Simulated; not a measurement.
# Sb: element swaps in one structure

What happens to the structure of Sb under Sb → Fe; Sb → In? Each swap replaces an element on all its sites; cell and atoms are relaxed again.

Program: an electronic-structure code. Level of theory: DFT r2SCAN, scalar-relativistic, plane waves, PAW. These are calculated values, not measurements.

2 further runs of the same task are left out: 2 set aside as unsound or not needed. Runs told in other sessions of the task aren't counted.

**1. The structure to begin with**

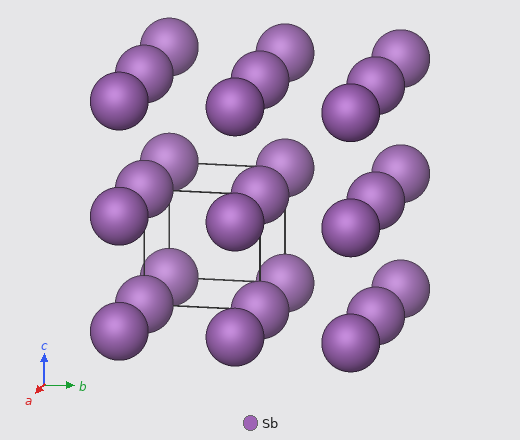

The starting structure, seen slightly off an axis (antimony purple). 2×2×2 cells are drawn. Atoms on the faces are drawn again on the opposite ones.

Structure file:

```
Sb
1.0
     3.08753    0.00000    0.00000
     0.00000    3.08753    0.00000
     0.00000    0.00000    3.08753
Sb
1
Direct
  0.00000 0.00000 0.00000
```

This cell was relaxed beforehand with the same method: volume 29.43 Å³/atom, gap on the mesh none (metal).

**2. The substitution Sb → Fe**

Fe starts from the relaxed positions of Sb, with all lengths scaled by 0.966, a guess from tabulated radii. Atoms that may carry a moment start with parallel spins.

**3. Quick check of gap, pressure and forces (Fe)**

input.yaml reads:

```yaml
crystal:
  lattice:
    - [2.9816465685, 0.0, 0.0]
    - [0.0, 2.9816465685, 0.0]
    - [0.0, 0.0, 2.9816465685]
  atoms:
    - { symbol: Fe, position: [0.0, 0.0, 0.0], spin: 4.0 }
basis:
  ecutwfc: 500
kpoints:
  mp_grid: { grid: [6, 6, 6] }
hamiltonian:
  xc: r2scan
scf:
  occupations: { method: gaussian, width: 0.1 }
  lower_state_search: "off"
output:
  forces: true
  stress: true
  eigenvalues: true
  populations: true
magnetization:
  spin_polarized: true
```

On the command line:

```
$ dft run input.yaml --threads 1 --pin off --max-ram 2560MiB --backend cpu --events-out ev --progress --plain --runs-dir out
```

The log of the run, cut to the lines that bear on the results:

```text
[...]
this state was not tested for a lower state beside it, because the mixer in use, unlike msr1, does not test its closes by its own steps (another_mixer; see scf.mixing.algorithm and scf.lower_state_search)
SCF converged after 14 iterations
Magnetization: 3.1656 μB (9.5828 up, 6.4172 down)
Absolute magnetization: 3.4942 μB (∫|ρ↑−ρ↓|, with the PAW one-centre terms)
Spin contamination: 0.1749 ħ² per cell (⟨S²⟩ above its minimum at these occupations)
Per-site moments (μB) at R_I (Å): [(3.3129867432258866, 1.22992920950625)]
Free energy (F): -4483.838377 eV
[...]
E sigma→0 (E₀):  -4483.833983 eV
Entropy (-TS):   -0.008789 eV (-8.789 meV/atom)
Fermi energy:    6.311496 eV
[...]
--- Forces (eV/Å), atoms counted from 1 ---
  atom   1  Fe     0.00000000     0.00000000    -0.00000000
[...]
--- Stress (GPa, compression-positive) ---
      -18.307654       0.000000       0.000000
        0.000000     -18.307654       0.000000
        0.000000       0.000000     -18.307654
  P = ⅓ Tr σ = -18.3077 GPa (-183.077 kbar)
--- Band table (eV; the first three rows and the last of 40) ---
  k-point 0 ↑: bands = ["-86.7927", "-51.4746", "-51.4746", "-51.4746", "0.6463", "2.5230", "2.5230", "3.0556", "3.0556", "3.0556", "17.8799", "17.8799", "17.8799", "20.5692"]
[...]
--- Löwdin populations: 1 site ---
  site symbol       q [e]    m [muB]
     0     Fe     15.6821     3.3486
  spilling = 0.019872 (of n_electrons = 16.000000)
```

Wall time 2.2 s (1 thread of AMD EPYC 9R45 (Zen 5), shared host); peak memory 0.39 GiB.

By site:

```csv
atom,moment in the atom's sphere (μB),Löwdin electrons
Fe1,3.31,15.68
```

The Löwdin counts miss 0.32 of the 16 electrons, which the atomic orbitals do not span, so they are no charges.

The probe gives pressure -18.3 GPa, largest force 0.00 eV/Å, gap on this mesh none (metal). With stress or forces this large, a rough relaxation on a coarse mesh goes ahead of the careful one.

**4. Coarse relaxation (Fe)**

Edit input.yaml of step 3 so:

```diff
@@ -6,3 +6,3 @@
   atoms:
-    - { symbol: Fe, position: [0.0, 0.0, 0.0], spin: 4.0 }
+    - { symbol: Fe, position: [0.0, 0.0, 0.0], spin: 3.64 }
 basis:
@@ -15,3 +15,2 @@
   occupations: { method: gaussian, width: 0.1 }
-  lower_state_search: "off"
 output:
@@ -23 +22,6 @@
   spin_polarized: true
+relax:
+  adjacent_minimum: "off"
+  f_tol: 0.05
+  max_steps: 60
+  cell: { stress_tol: 0.5 }
```

On the command line:

```
$ dft run input.yaml --threads 1 --pin off --max-ram 2560MiB --backend cpu --events-out ev --progress --plain --runs-dir out
```

The log of the run:

```text
Warning: RAYON_NUM_THREADS=1 ignored (pool sized by the plan → 1); use --threads N
Engine: dft, x86_64-unknown-linux-gnu
Pseudopotentials: kind: paw
Pseudopotential: Fe, paw, valence charge 16, recommended cutoff 500 eV (meta_gga), Fe.paw
Functional definition: r2SCAN
  parameter k0 = 0.174
  parameter k1 = 0.065
  parameter a1 = 4.9479
  exchange = r2scan_x(k0 = k0, k1 = k1, a1 = a1)
  correlation = r2scan_c
Crystal: 1 atoms, lattice volume = 26.507 Å³
Basis set: ecut = 500 eV, 691 PW (Γ), exchange–correlation on 96×96×96 points (64 copies of the dense FFT grid, shifted against one another)
Bands: 14, of which v1, the nominal top of the filled ones, is band 8 counted from 1 (7 counted from 0)
Symmetry: 48 space group operations
Space group: Pm-3m (ITA 221), of the structure as read, at distance tolerance 3.0e-5 Å
Magnetic group: BNS 221.92 (UNI 1594), of the structure as read, at distance tolerance 3.0e-5 Å
k-points: 20 of 216
Non-local potential: Fe, projectors of the file, l = 0: 3, l = 1: 2, l = 2: 3, l = 3: 1
PAW form: soft (Blöchl's): semilocal exchange-correlation on the pseudo side does not see the compensation charge
PAW frozen core: Fe, regenerated for the run's functional (the file was generated under x = pbe(κ = 0.804, μ = 0.2195149727645171), c = pbe(β = 0.06672455060314922))
PAW one-centre angular grid: Fe, 590 points (default); XC on 160 Gauss nodes
Initial density: superposition of atomic densities (chi_scale 0.1, normalization cell)
Starting moments: Σ|m| = 3.64 μB on 1 of 1 site
Initial wavefunctions: pseudopotential atomic-orbital guess
Functional: x = r2scan, c = r2scan; τ floored in thin density (d = 2e-4 eV/Å³)
iter 1 solved again at ethr=2.49e-4 eV; its pass at ethr=3.10e-3 eV (dr2=3.98e-2 eV) is discarded
SCF iter   1: F=—  HF=-4483.276004 eV  |F-HF|=—  |Δ(HF+E_count)|=         —  Δρ=2.90e-2 (↑2.90e-2 ↓2.51e-2)  dr2=5.42e-2  dr2_τ=2.02e-3  dr2_m=1.42e-1  M=3.489 μB ∫|m|=3.594 μB  β_m=1.00  ethr=2.49e-4  ⟨swp⟩=2.3  Hψ=3965  notcnv=0
Mixer restart at iter 1: flushing history
eigensolver tolerance schedule calibrated: the retry pair's looser diagonalisation under-reported the residual by θ = 0.26 (0.24/decade); ethr = c·dr2/N_el runs at the constant in force after the calibration composes with the one it found (an armed cap, an earlier calibration), c = 1.7e-2
preconditioner: auto → none  [metal: Δε(μ)=0.020 eV  Ē_g=9.836 eV  σ=0.100 eV  W_gap=0.11  n_scr=6 (ndim 8)  ℏωp=20.4 eV  f_vac=0.001  D(μ)=3.64/eV (n_scr^D=56)  sad-step TF]
SCF iter   2: F=—  HF=-4483.900041 eV  |F-HF|=—  |Δ(HF+E_count)|=         —  Δρ=2.76e-2 (↑5.95e-3 ↓2.76e-2)  dr2=6.84e-2  dr2_τ=1.92e-3  dr2_m=3.09e-2  M=3.449 μB ∫|m|=3.648 μB  β_m=1.00  ethr=5.79e-5  ⟨swp⟩=2.7  Hψ=1249  notcnv=0
Mixer restart at iter 2: flushing history
SCF iter   3: F=—  HF=-4483.848609 eV  |F-HF|=—  |Δ(HF+E_count)|=   5.14e-2  Δρ=3.14e-2 (↑1.48e-2 ↓3.14e-2)  dr2=4.30e-1  dr2_τ=1.65e-3  dr2_m=2.25e-2  M=3.245 μB ∫|m|=3.524 μB  β_m=1.00  ethr=5.34e-5  ⟨swp⟩=2.5  Hψ=1341  notcnv=0  defer=26
SCF iter   4: F=—  HF=-4483.814822 eV  |F-HF|=—  |Δ(HF+E_count)|=   3.38e-2  Δρ=4.40e-3 (↑4.40e-3 ↓2.38e-3)  dr2=2.87e-3  dr2_τ=1.03e-3  dr2_m=6.92e-4  M=3.282 μB ∫|m|=3.548 μB  β_m=1.00  ethr=5.34e-5  ⟨swp⟩=3.1  Hψ=1357  notcnv=0  defer=42  κ⁻¹=1.0e0(r=1)
SCF iter   5: F=—  HF=-4483.822015 eV  |F-HF|=—  |Δ(HF+E_count)|=   7.19e-3  Δρ=2.35e-3 (↑1.57e-3 ↓2.35e-3)  dr2=2.71e-3  dr2_τ=2.88e-5  dr2_m=2.63e-4  M=3.263 μB ∫|m|=3.539 μB  β_m=1.00  ethr=3.07e-6  ⟨swp⟩=2.0  Hψ=1253  notcnv=0  defer=43  κ⁻¹=2.7e-3(r=2)
SCF iter   6: F=—  HF=-4483.829193 eV  |F-HF|=—  |Δ(HF+E_count)|=   7.18e-3  Δρ=1.97e-3 (↑1.09e-3 ↓1.97e-3)  dr2=1.34e-3  dr2_τ=1.35e-5  dr2_m=2.58e-4  M=3.241 μB ∫|m|=3.527 μB  β_m=1.00  ethr=2.90e-6  ⟨swp⟩=2.2  Hψ=895  notcnv=0  defer=43  κ⁻¹=1.8e-4(r=3)
SCF iter   7: F=—  HF=-4483.836803 eV  |F-HF|=—  |Δ(HF+E_count)|=   7.61e-3  Δρ=8.60e-4 (↑3.52e-4 ↓8.60e-4)  dr2=1.58e-4  dr2_τ=1.27e-6  dr2_m=4.66e-5  M=3.193 μB ∫|m|=3.506 μB  β_m=1.00  ethr=1.43e-6  ⟨swp⟩=2.2  Hψ=1045  notcnv=0  defer=43  κ⁻¹=5.5e-5(r=4)
SCF iter   8: F=—  HF=-4483.837988 eV  |F-HF|=—  |Δ(HF+E_count)|=   1.19e-3  Δρ=3.39e-4 (↑2.71e-4 ↓3.39e-4)  dr2=1.72e-5  dr2_τ=6.61e-7  dr2_m=2.41e-6  M=3.175 μB ∫|m|=3.499 μB  β_m=1.00  ethr=1.69e-7  ⟨swp⟩=2.4  Hψ=902  notcnv=0  defer=43  κ⁻¹=3.7e-6(r=5)
SCF iter   9: F=—  HF=-4483.838319 eV  |F-HF|=—  |Δ(HF+E_count)|=   3.31e-4  Δρ=1.95e-4 (↑1.77e-4 ↓1.95e-4)  dr2=5.03e-6  dr2_τ=2.76e-7  dr2_m=2.65e-6  M=3.168 μB ∫|m|=3.497 μB  β_m=1.00  ethr=1.83e-8  ⟨swp⟩=2.8  Hψ=990  notcnv=0  defer=43  κ⁻¹=1.4e-6(r=6)
SCF iter  10: F=—  HF=-4483.838364 eV  |F-HF|=—  |Δ(HF+E_count)|=   4.52e-5  Δρ=5.93e-5 (↑4.24e-5 ↓5.93e-5)  dr2=6.42e-7  dr2_τ=1.81e-8  dr2_m=4.30e-7  M=3.163 μB ∫|m|=3.494 μB  β_m=1.00  ethr=5.38e-9  ⟨swp⟩=3.1  Hψ=1029  notcnv=0  defer=43  κ⁻¹=8.5e-7(r=7)
SCF iter  11: F=—  HF=-4483.838375 eV  |F-HF|=—  |Δ(HF+E_count)|=   1.04e-5  Δρ=2.11e-5 (↑1.67e-5 ↓2.11e-5)  dr2=2.91e-7  dr2_τ=3.25e-9  dr2_m=1.92e-8  M=3.165 μB ∫|m|=3.494 μB  β_m=1.00  ethr=6.86e-10  ⟨swp⟩=2.6  Hψ=970  notcnv=0  defer=43  κ⁻¹=1.3e-7(r=8)
SCF iter  12: F=—  HF=-4483.838375 eV  |F-HF|=—  |Δ(HF+E_count)|=   8.06e-7  Δρ=1.20e-5 (↑1.20e-5 ↓1.10e-5)  dr2=4.79e-8  dr2_τ=2.53e-9  dr2_m=9.49e-9  M=3.165 μB ∫|m|=3.494 μB  β_m=1.00  ethr=3.11e-10  ⟨swp⟩=2.7  Hψ=909  notcnv=0  defer=43  κ⁻¹=2.1e-6(r=8)
SCF iter  13: F=—  HF=-4483.838377 eV  |F-HF|=—  |Δ(HF+E_count)|=   1.66e-6  Δρ=5.42e-6 (↑5.42e-6 ↓5.33e-6)  dr2=1.56e-8  dr2_τ=5.33e-10  dr2_m=1.56e-9  M=3.166 μB ∫|m|=3.494 μB  β_m=1.00  ethr=5.12e-11  ⟨swp⟩=3.0  Hψ=1101  notcnv=0  defer=43  κ⁻¹=2.5e-6(r=8)
SCF iter  14: F=-4483.838377 eV  HF=-4483.838377 eV  |F-HF|=9.54e-9  |Δ(HF+E_count)|=   2.52e-8  Δρ=1.19e-6 (↑1.19e-6 ↓1.05e-6)  dr2=4.74e-10  dr2_τ=1.75e-11  dr2_m=5.37e-11  M=3.166 μB ∫|m|=3.494 μB  ethr=1.67e-11  ⟨swp⟩=4.5  Hψ=2223  notcnv=0
SCF 1 converged in 14 iterations: F = -4483.838377 eV  dr2 = 4.74e-10
relax step   1: F+E_penalty+E_count = -4483.83837714 eV  Δ(F+E_penalty+E_count) = +0.000e0 eV  max|allowed force component| = 0.000e0 eV/Å  Δτ_max = 0.0000 Å  P = -18.307 GPa  Ω = 26.507 Å³  (14 SCF iters, dr2 threshold 1.00e-7 eV, accepted)
[... from here on, the SCF cycles and remarks between the steps are left out ...]
relax step   2: F+E_penalty+E_count = -4484.29366548 eV  Δ(F+E_penalty+E_count) = -4.553e-1 eV  max|allowed force component| = 0.000e0 eV/Å  Δτ_max = 0.0000 Å  P = -20.386 GPa  Ω = 22.817 Å³  energy of the carried Pulay correction = +2.882e-3 eV  (9 SCF iters, dr2 threshold 1.00e-7 eV, accepted)
relax step   3: F+E_penalty+E_count = -4484.71260505 eV  Δ(F+E_penalty+E_count) = -4.189e-1 eV  max|allowed force component| = 0.000e0 eV/Å  Δτ_max = 0.0000 Å  P = -18.894 GPa  Ω = 19.485 Å³  energy of the carried Pulay correction = +5.881e-3 eV  (11 SCF iters, dr2 threshold 1.00e-7 eV, accepted)
relax step   4: F+E_penalty+E_count = -4485.01495418 eV  Δ(F+E_penalty+E_count) = -3.023e-1 eV  max|allowed force component| = 0.000e0 eV/Å  Δτ_max = 0.0000 Å  P = -13.058 GPa  Ω = 16.495 Å³  energy of the carried Pulay correction = +8.970e-3 eV  (12 SCF iters, dr2 threshold 1.00e-7 eV, accepted)
relax step   5: F+E_penalty+E_count = -4485.16388172 eV  Δ(F+E_penalty+E_count) = -1.489e-1 eV  max|allowed force component| = 0.000e0 eV/Å  Δτ_max = 0.0000 Å  P = -0.456 GPa  Ω = 13.828 Å³  energy of the carried Pulay correction = +1.210e-2 eV  (13 SCF iters, dr2 threshold 1.00e-7 eV, accepted)
relax step   6: F+E_penalty+E_count = -4485.16135420 eV  Δ(F+E_penalty+E_count) = +2.528e-3 eV  max|allowed force component| = 0.000e0 eV/Å  Δτ_max = 0.0000 Å  P = -0.652 GPa  Ω = 13.828 Å³  stress off target by 6.52e-1 GPa  SCF on the basis re-selected at this cell (its energy is not comparable with the rows above)  (12 SCF iters)
relax step   7: F+E_penalty+E_count = -4485.16197961 eV  Δ(F+E_penalty+E_count) = -6.254e-4 eV  max|allowed force component| = 0.000e0 eV/Å  Δτ_max = 0.0000 Å  P = -0.940 GPa  Ω = 13.727 Å³  energy of the carried Pulay correction = +1.137e-4 eV  (9 SCF iters, dr2 threshold 1.00e-7 eV, accepted)
relax step   8: F+E_penalty+E_count = -4485.16259809 eV  Δ(F+E_penalty+E_count) = -6.185e-4 eV  max|allowed force component| = 0.000e0 eV/Å  Δτ_max = 0.0000 Å  P = +1.346 GPa  Ω = 13.399 Å³  energy of the carried Pulay correction = +4.912e-4 eV  (11 SCF iters, dr2 threshold 1.00e-7 eV, accepted)
relax step   9: F+E_penalty+E_count = -4485.16283778 eV  Δ(F+E_penalty+E_count) = -2.397e-4 eV  max|allowed force component| = 0.000e0 eV/Å  Δτ_max = 0.0000 Å  P = -0.433 GPa  Ω = 13.585 Å³  energy of the carried Pulay correction = +2.763e-4 eV  (10 SCF iters, dr2 threshold 1.00e-7 eV, accepted)
relax step  10: F+E_penalty+E_count = -4485.16255961 eV  Δ(F+E_penalty+E_count) = +2.782e-4 eV  max|allowed force component| = 0.000e0 eV/Å  Δτ_max = 0.0000 Å  P = -0.448 GPa  Ω = 13.585 Å³  stress off target by 4.48e-1 GPa  SCF on the basis re-selected at this cell (its energy is not comparable with the rows above)  (10 SCF iters)
basis re-selected at this cell: Δ(F+E_penalty+E_count) = +2.782e-4 eV, ΔP = -0.014 GPa vs the last step (what re-selecting the basis moved, of the pressure what is left beyond the Pulay correction that the steps carried, after the strain that the cell walked since its last selection, with what the two solves' SCF thresholds leave and, on support functions, any second-order correction that the steps lacked; it is no measure of the basis error at this ecutwfc). This SCF's stress stands 4.48e-1 GPa from its target on what of the cell is left free (relax.cell.stress_tol is 5.00e-1 GPa) and its largest allowed force component is 0.00e0 eV/Å (relax.f_tol is 5.00e-2 eV/Å): within both
SCF converged after 10 iterations
Stability not checked: this state was not tested for a lower state beside it, because the mixer in use, unlike msr1, does not test its closes by its own steps (another_mixer; see scf.mixing.algorithm and scf.lower_state_search)
Magnetization: 2.7619 μB (9.3809 up, 6.6191 down)
Absolute magnetization: 2.9165 μB (∫|ρ↑−ρ↓|, with the PAW one-centre terms)
Spin contamination: 0.0771 ħ² per cell (⟨S²⟩ above its minimum at these occupations)
Per-site moments (μB) at R_I (Å): [(2.7867596313346485, 0.9842569587142168)]
Free energy (F): -4485.162560 eV
Harris-Foulkes:  -4485.162560 eV  (|F-HF|=4.55e-12)
Internal energy: -4485.160301 eV  (E = F + TS)
E sigma→0 (E₀):  -4485.161430 eV
Entropy (-TS):   -0.002259 eV (-2.259 meV/atom)
Fermi energy:    15.183274 eV
--- Per-component energies (eV) ---
  E_band       = -287.825386
  E_kinetic    = 348.982458
  E_local      = -2366.955899  (includes V_loc(G=0)·N_el)
  E_nonlocal   = 226.201208
  E_hartree    = 992.199417
  E_xc         = -111.801108
  E_vxc        = -166.245273  (∫ρ·V_xc dr)
  E_paw        = -1381.792172  (= ΣΔE_a)
  E_vpaw       = -326.370022  (= ΣTr[D̂ρ^β])
  E_aug_tail   = 0.000282  (compensation charges beyond the density's cutoff)
  E_vtau       = 12.163067  (kinetic-family band-sum trace: ∫τ·v_τ [+ j·A + Jᵃ·Aᵃ] dr)
  E_ewald      = -2191.705011
  E_core_change = -0.289475  (= ΣΔE_core)
  E_smearing   = -0.002259  (= −TS)
  E_closure    = 0.000000  (closes the sum)
  Σ components = -4485.162560   (vs F -4485.162560, Δ=0.00e0)
--- Forces (eV/Å), atoms counted from 1 ---
  atom   1  Fe     0.00000000    -0.00000000    -0.00000000
  max |Σ_I F_I| component: 3.70e-32 eV/Å
--- Stress (GPa, compression-positive) ---
       -0.447769       0.000000       0.000000
        0.000000      -0.447769      -0.000000
        0.000000      -0.000000      -0.447769
  P = ⅓ Tr σ = -0.4478 GPa (-4.478 kbar)
--- Band table (eV; the first three rows and the last of 40) ---
  k-point 0 ↑: bands = ["-77.0736", "-41.5628", "-41.5628", "-41.5628", "6.9571", "10.5992", "10.5992", "13.6942", "13.6942", "13.6942", "33.9556", "33.9556", "33.9556", "37.7730"]
  k-point 1 ↑: bands = ["-77.0613", "-41.6598", "-41.5547", "-41.5547", "7.7567", "10.7147", "11.0333", "13.3829", "13.3829", "13.7198", "28.3625", "35.0465", "35.0465", "37.8051"]
  k-point 2 ↑: bands = ["-77.0365", "-41.8514", "-41.5383", "-41.5383", "9.6072", "10.9531", "12.3116", "12.8030", "12.8030", "13.7714", "22.2189", "37.8898", "37.9587", "37.9587"]
  k-point 19 ↓: bands = ["-72.6543", "-37.6792", "-37.6792", "-37.6792", "14.0388", "14.0388", "14.0388", "18.3876", "18.3876", "27.2947", "27.8606", "27.8606", "27.8606", "33.0165"]
--- Relaxed structure (8 steps of the walk, 8 accepted, 2 SCFs on fresh bases) ---
  F+E_penalty+E_count = -4485.16255961 eV   max|allowed force component| = 0.000e0 eV/Å   (the final SCF, on the basis selected at the relaxed cell)
  cell:  # Å, volume = 13.5848 Å³
    - [2.3860774756708283, 2.2830294549090357e-33, -2.583956008719541e-33]
    - [2.6361166113800294e-33, 2.3860774756708283, 5.135813185032629e-34]
    - [-2.4555606790937254e-33, 5.135813185032629e-34, 2.3860774756708283]
  atoms:
    - { symbol: Fe, position: [0.0, 0.0, 0.0] }
--- Löwdin populations: 1 site ---
  site symbol       q [e]    m [muB]
     0     Fe     15.7725     2.8600
  spilling = 0.014221 (of n_electrons = 16.000000)
```

Wall time 12 s (1 thread of AMD EPYC 9R45 (Zen 5), shared host); peak memory 0.42 GiB.

Step by step:

```
step  E - E(step 1) (eV/cell)  largest force component (eV/Å)  pressure (GPa)  volume (Å³)
   1                   0.0000                          0.0000          -18.31        26.51
   2                  -0.4553                          0.0000          -20.39        22.82
   3                  -0.8742                          0.0000          -18.89        19.49
   4                  -1.1766                          0.0000          -13.06        16.50
   5                  -1.3255                          0.0000           -0.46        13.83
   6                  -1.3230                          0.0000           -0.65        13.83
   7                  -1.3236                          0.0000           -0.94        13.73
   8                  -1.3242                          0.0000            1.35        13.40
   9                  -1.3245                          0.0000           -0.43        13.58
  10                  -1.3242                          0.0000           -0.45        13.58
```

Step 1 is the start. Steps 6, 10 each repeat the geometry before them on a plane-wave basis chosen anew, so the energy can jump there without any move.

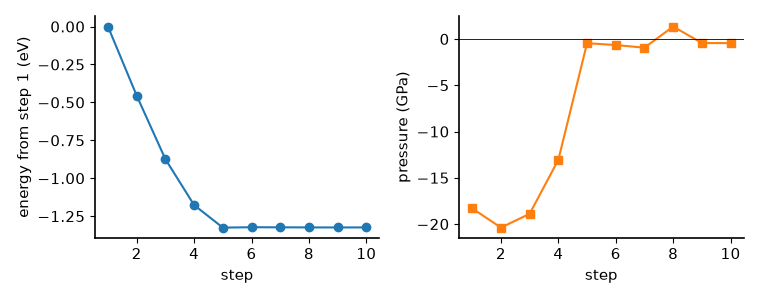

Energy and pressure along the relaxation.

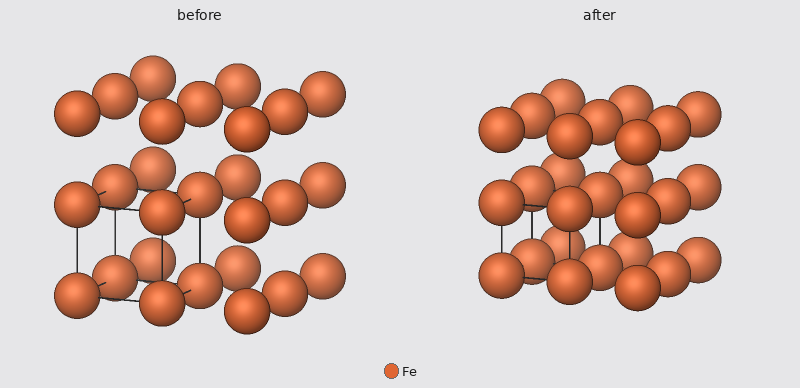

The structure before (left) and after (right) the relaxation, drawn at the same scale.

|  | before | after | change |
| --- | --- | --- | --- |
| a (Å) | 2.982 | 2.386 | -20.0 % |
| b (Å) | 2.982 | 2.386 | -20.0 % |
| c (Å) | 2.982 | 2.386 | -20.0 % |
| volume (Å³/atom) | 26.51 | 13.58 | -48.8 % |
| shortest distance (Å) | 2.982 | 2.386 | -20.0 % |
| space group (0.01 Å) | Pm-3m | Pm-3m | same |

The run keeps the 48 symmetry operations of the start, so it could not have lowered the symmetry.

By site:

| atom | moment in the atom's sphere (μB) | Löwdin electrons |
| --- | --- | --- |
| Fe1 | 2.79 | 15.77 |

The Löwdin counts miss 0.23 of the 16 electrons, which the atomic orbitals do not span, so they are no charges.

[end of part 1 of 3]
